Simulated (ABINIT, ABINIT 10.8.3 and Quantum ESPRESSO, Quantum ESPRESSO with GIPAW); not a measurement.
**Shieldings in BaO in space group Fm-3m from a nuclear dipole's orbital moment**

How well do two plane-wave methods agree on the shieldings of BaO in space group Fm-3m?

Main program and level: ABINIT 10.8.3 and Quantum ESPRESSO with GIPAW; DFT, plane-wave PAW; levels as the steps name them.

The database entry behind the starting cell differs from later determinations by our own check (about 0.7 % short), so it need not match the best structure at ambient conditions.

## Step 1: The starting structure

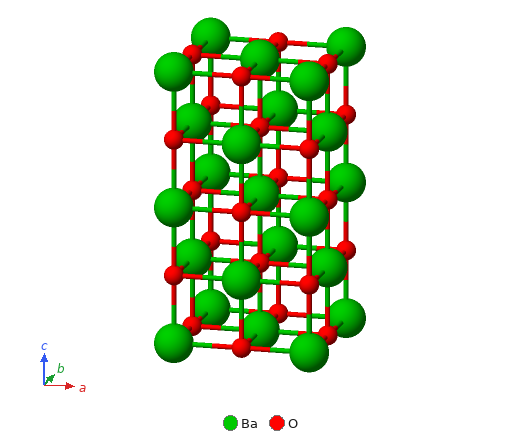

Start, viewed slightly off an axis; barium green, oxygen red. 1×1×2 cells are drawn. This picture shows the conventional cell, with its axes. Some periodic images of atoms are drawn too.

Coordinates:

```cif
data_structure
_symmetry_space_group_name_H-M 'Fm-3m'
_symmetry_Int_Tables_number 225
_cell_length_a 5.5000
_cell_length_b 5.5000
_cell_length_c 5.5000
_cell_angle_alpha 90.000
_cell_angle_beta 90.000
_cell_angle_gamma 90.000
_cell_volume 166.38
loop_
_atom_site_label
_atom_site_type_symbol
_atom_site_symmetry_multiplicity
_atom_site_Wyckoff_symbol
_atom_site_fract_x
_atom_site_fract_y
_atom_site_fract_z
_atom_site_occupancy
Ba1 Ba 4 a 0.00000 0.00000 0.00000 1
O1 O 4 b 0.50000 0.00000 0.00000 1
```

## Step 2: GIPAW: ground state

The first road is linear response to a uniform field, which keeps the symmetry and yields every site at once.

A patched development version of Quantum ESPRESSO; PAW files made with ld1.x from the pslibrary 1.0.0 recipes.

Contents of scf.in:

```
&control
  calculation = 'scf'
  prefix = 'x'
  outdir = './tmp/'
  pseudo_dir = './'
/
&system
  ibrav = 0
  nat = 2
  ntyp = 2
  ecutwfc = 55
  ecutrho = 330
  nbnd = 10
/
&electrons
  conv_thr = 1.0d-10
  mixing_beta = 0.7
  electron_maxstep = 100
/
ATOMIC_SPECIES
  Ba 137.327 Ba.pbe-spn-kjpaw_psl.1.0.0-gipaw.UPF
  O 15.999 O.pbe-n-kjpaw_psl.1.0.0-gipaw.UPF
CELL_PARAMETERS angstrom
  0.00000000 2.75000000 2.75000000
  2.75000000 0.00000000 2.75000000
  2.75000000 2.75000000 0.00000000
ATOMIC_POSITIONS crystal
  Ba 0.00000000 0.00000000 0.00000000
  O 0.50000000 0.50000000 0.50000000
K_POINTS automatic
  8 8 8 0 0 0
```

Run with:

```
$ mpirun -np 4 pw.x -nk 4 -in scf.in > scf.out
```

Numbers of over 12 decimals in the logs are rounded to 6 here.

The program printed:

```text
[...]
as large as its charge; the limit is 4.5
     Functions over the limit replaced by smooth ones with the moment of the charge, as mend_augmentation asks: 4
     This moves results (see INPUT_PW). Waves and levels in the save fit builds from 8.0dev_s219 on
     using ibrav=0 with symmetry is DISCOURAGED, use correct ibrav instead

     bravais-lattice index     =            0
     lattice parameter (alat)  =       7.3493  a.u.
     unit-cell volume          =     280.6885 (a.u.)^3
     number of atoms/cell      =            2
     number of atomic types    =            2
     number of electrons       =        16.00
     number of Kohn-Sham states=           10
     kinetic-energy cutoff     =      55.0000  Ry
     charge density cutoff     =     330.0000  Ry
     scf convergence threshold =      1.0E-10
     mixing beta               =       0.7000
     number of iterations used =            8  plain     mixing
     Exchange-correlation= SLA-PW-PBX-PBC
                           (   1   4   3   4   0   0   0)
[...]
Ba               10.00   137.32700     Ba( 1.00)
     O                 6.00    15.99900     O ( 1.00)

     48 Sym. Ops., with inversion, found
[...]
number of k points=    29
[...]
Dense  grid:    28475 G-vectors     FFT dimensions: (  45,  45,  45)

     Smooth grid:    15473 G-vectors     FFT dimensions: (  36,  36,  36)

     Check: negative core charge=   -0.000002

     Initial potential from superposition of free atoms

     starting charge      15.9830, renormalised to      16.0000
     Starting wfcs are    9 atomic +    1 random wfcs

     Self-consistent Calculation

     iteration #  1     ecut=    55.00 Ry     beta= 0.70
     Davidson diagonalization with overlap
     ethr =  1.00E-02,  avg # of iterations =  6.3

     total energy              =    -477.37409893 Ry
     estimated scf accuracy    <       1.03567300 Ry

     iteration #  2     ecut=    55.00 Ry     beta= 0.70
     Davidson diagonalization with overlap
     ethr =  6.47E-03,  avg # of iterations =  6.1

     total energy              =    -477.12310279 Ry
     estimated scf accuracy    <       5.97632825 Ry

     iteration #  3     ecut=    55.00 Ry     beta= 0.70
     Davidson diagonalization with overlap
     ethr =  6.47E-03,  avg # of iterations =  5.1

     total energy              =    -478.05723760 Ry
     estimated scf accuracy    <       0.02189254 Ry

[...]
total energy              =    -478.05946397 Ry
[...]
iteration # 42     ecut=    55.00 Ry     beta= 0.70
     Davidson diagonalization with overlap
     ethr =  8.56E-13,  avg # of iterations =  4.9

     total energy              =    -478.05946397 Ry
     estimated scf accuracy    <          1.8E-10 Ry

     iteration # 43     ecut=    55.00 Ry     beta= 0.70
     Davidson diagonalization with overlap
     ethr =  8.56E-13,  avg # of iterations =  1.2

     The highest empty levels of an scf can be off by 1 eV or more

     End of self-consistent calculation
     [one-electron energies left out]

     highest occupied, lowest unoccupied level (ev):     8.9266   10.8626

!    total energy              =    -478.05946397 Ry
     total all-electron energy =    -16421.999329 Ry
     estimated scf accuracy    <          9.8E-11 Ry

     The total energy is the sum of the following terms:
     one-electron contribution =      -7.55413631 Ry
     hartree contribution      =      14.49825670 Ry
     xc contribution           =     -27.88825616 Ry
     ewald contribution        =     -72.57513316 Ry
     one-center paw contrib.   =    -384.54019503 Ry

     convergence has been achieved in  43 iterations
[...]
JOB DONE.
```

It took 21 s on 4 MPI ranks of Arm Neoverse V1, shared host; peak memory 0.42 GiB.

## Step 3: GIPAW: response

Contents of nmr.in:

```
&inputgipaw
  job = 'nmr'
  prefix = 'x'
  tmp_dir = './tmp/'
  restart_mode = 'from_scratch'
  verbosity = 'low'
  q_gipaw = 0.01
  spline_ps = .true.
  conv_threshold = 1.0d-11
  use_nmr_macroscopic_shape = .false.
  pawproj(1) = .true.
  pawproj(2) = .true.
/
```

Run with:

```
$ mpirun -np 4 gipaw.x -in nmr.in > nmr.out
```

The program printed:

```text
[banner, memory and clock lines left out]
[a note of our patched build left out]

     Parallelizing q-star over 1 images

     IMPORTANT: XC functional enforced from input :
     Exchange-correlation= PBE
                           (   1   4   3   4   0   0   0)
     Any further DFT definition will be discarded
     Please, verify this is what you really want

     In Ba.pbe-spn-kjpaw_psl.1.0.0-gipaw.UPF the largest augmentation function (projectors 4 and 5, L = 2) is 15.9 times
     as large as its charge; the limit is 4.5
     Functions over the limit replaced by smooth ones with the moment of the charge, as in the saved run: 4

     Check: negative core charge=   -0.000002
[...]
projs nearly linearly dependent: l=0  n1,n2= 1, 2  s=  0.99046270
[...]
alpha_pv=     51.7832 eV

     spline_ps is .false., expect some extrapolation errors

     q-space interpolation up to    66.00 Rydberg

     GIPAW job: nmr
     NMR macroscopic correction: no
[...]
Computing the magnetic susceptibility     isolve=0    ethr=  0.1000E-10
     Starting from scratch
     k-point #    1 of    29      pool #  1    cpu time:       0.8
[...]
End of magnetic susceptibility calculation

     f-sum rule (1st term):
           -18.3641          0.0000          0.0000
             0.0000        -18.3641          0.0000
             0.0000          0.0000        -18.3641

     f-sum rule (2nd term):
             0.1359          0.0000          0.0000
             0.0000          0.1359          0.0000
             0.0000          0.0000          0.1359

     f-sum rule (should be   -18.2281):
           -18.2282          0.0000          0.0000
             0.0000        -18.2282          0.0000
             0.0000          0.0000        -18.2282

[... susceptibilities left out ...]
     Contributions to the NMR chemical shifts: -------------------------------

     Macroscopic shape contribution in ppm:                    0.00
             0.0000          0.0000          0.0000
             0.0000          0.0000          0.0000
             0.0000          0.0000          0.0000

     Core contribution in ppm:

     Atom  1  Ba  pos: (  0.000000  0.000000  0.000000)  core sigma:        6129.78
     Atom  2  O   pos: (  0.707107  0.707107  0.707107)  core sigma:         271.07

     Bare contribution in ppm:

     Atom  1  Ba  pos: (  0.000000  0.000000  0.000000)  bare sigma:          79.88
[...]
Atom  2  O   pos: (  0.707107  0.707107  0.707107)  bare sigma:        -145.10
[...]
Diamagnetic contribution in ppm:

     Atom  1  Ba  pos: (  0.000000  0.000000  0.000000)  dia sigma:         -38.79
[...]
Atom  2  O   pos: (  0.707107  0.707107  0.707107)  dia sigma:          16.80
[...]
Paramagnetic contribution in ppm:

     Atom  1  Ba  pos: (  0.000000  0.000000  0.000000)  para sigma:       -4160.93
[...]
Atom  2  O   pos: (  0.707107  0.707107  0.707107)  para sigma:        -398.18
[...]
Paramagnetic US occ-occ contribution in ppm:

     Atom  1  Ba  pos: (  0.000000  0.000000  0.000000)  para_oo sigma:          -9.06
[...]
Atom  2  O   pos: (  0.707107  0.707107  0.707107)  para_oo sigma:           2.36
[...]
Paramagnetic US L_R Q_R contribution in ppm:

     Atom  1  Ba  pos: (  0.000000  0.000000  0.000000)  para_lq sigma:        2421.90
[...]
Atom  2  O   pos: (  0.707107  0.707107  0.707107)  para_lq sigma:        -218.91
[...]
Total NMR chemical shifts in ppm: ---------------------------------------
     (adopting the Simpson convention for anisotropy and asymmetry)-----------

     Atom  1  Ba  pos: (  0.000000  0.000000  0.000000)  Total sigma:        4422.77
[...]
Ba      1    anisotropy:      0.00    eta:    0.0000
[...]
Atom  2  O   pos: (  0.707107  0.707107  0.707107)  Total sigma:        -471.94
[...]
O       2    anisotropy:      0.00    eta:    0.0000
[...]
```

The job ended after 73 s (4 MPI ranks; peak memory 0.28 GiB).

(Part 1 of 2 ends here.)

[Banner, clock, file and dataset-listing lines were taken out of the logs.]

[Logs are printed without paths, hosts, clocks, repeated set-up lines and the standing remarks that a program may print on its own settings, such as how far it seeks lower states.]

[Hosts, paths, dates, database ids (printed as entryN), source tags and the programs' standing remarks are cut or masked in the printed files.]

[This study's Quantum ESPRESSO runs used a patched development version (8.0dev).]
